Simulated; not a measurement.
# GaP (F-43m): how ε∞ follows the gap

The empty bands of GaP (F-43m) are shifted up rigidly by Δ, and ε∞ is computed for each shift.

Cell: a, b, c = 3.854, 3.854, 3.854 Å (primitive vectors), 2 atoms.

Method: PBE, independent particles, k-mesh 8×8×8 with interpolation inside its cells, Gaussian parameter 0.1 eV.

Launch of the response step: `dft run input.yaml --threads 4 --pin off --max-ram 8192MiB --backend cpu --events-out ev --progress --plain --runs-dir out`. The series took 20 s in all, on 4 threads of Intel(R) Xeon(R) CPU @ 2.60GHz (Ice Lake), with other jobs on the host.

| Δ (eV) | ε∞ |
| --- | --- |
| 0.00 | ? |
| 0.40 | 10.052 |
| 0.80 | 9.355 |
| 1.20 | 8.764 |
| 1.60 | 8.256 |
| 2.00 | 7.813 |

With one effective transition at E₀ and fixed dipole strength, ε∞ − 1 = A/(E₀ + Δ), so 1/(ε∞ − 1) is linear in Δ.

Working, on the rows shown:

| x = Δ (eV) | y = 1/(ε∞ − 1) |
| --- | --- |
| 0.4 | 0.110473 |
| 0.8 | 0.119689 |
| 1.2 | 0.1288 |
| 1.6 | 0.137817 |
| 2 | 0.146778 |

Means: x̄ = 1.2, ȳ = 0.12871. Σ(x − x̄)(y − ȳ) = 0.0363, Σ(x − x̄)² = 1.6. Slope = 0.0363 / 1.6 = 0.02268; intercept = ȳ − slope · x̄ = 0.10149. Turned back into ε∞, the line misses the rows shown by at most 0.0074.

Q: Predict the last column of the withheld row from the fit.

A: At x = 0 the line gives y = 0.10149, that is 10.853. The run gave 10.890, so the extrapolation is off by 0.037, 1.2 % of the range in the table.

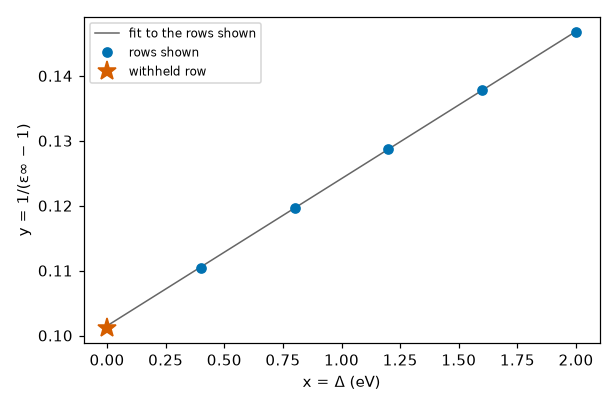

Refitted with all rows, the slope is 0.02282 and the intercept 0.10129. These give E₀ = intercept/slope = 4.4 eV, far above the least direct gap of 1.83 eV: most of the screening comes from transitions well over the edge. Over the first step ε∞ falls by 19 % per eV. Excitons are left out and so are local fields; PBE gaps are as a rule too small. Spin-orbit coupling is left out.
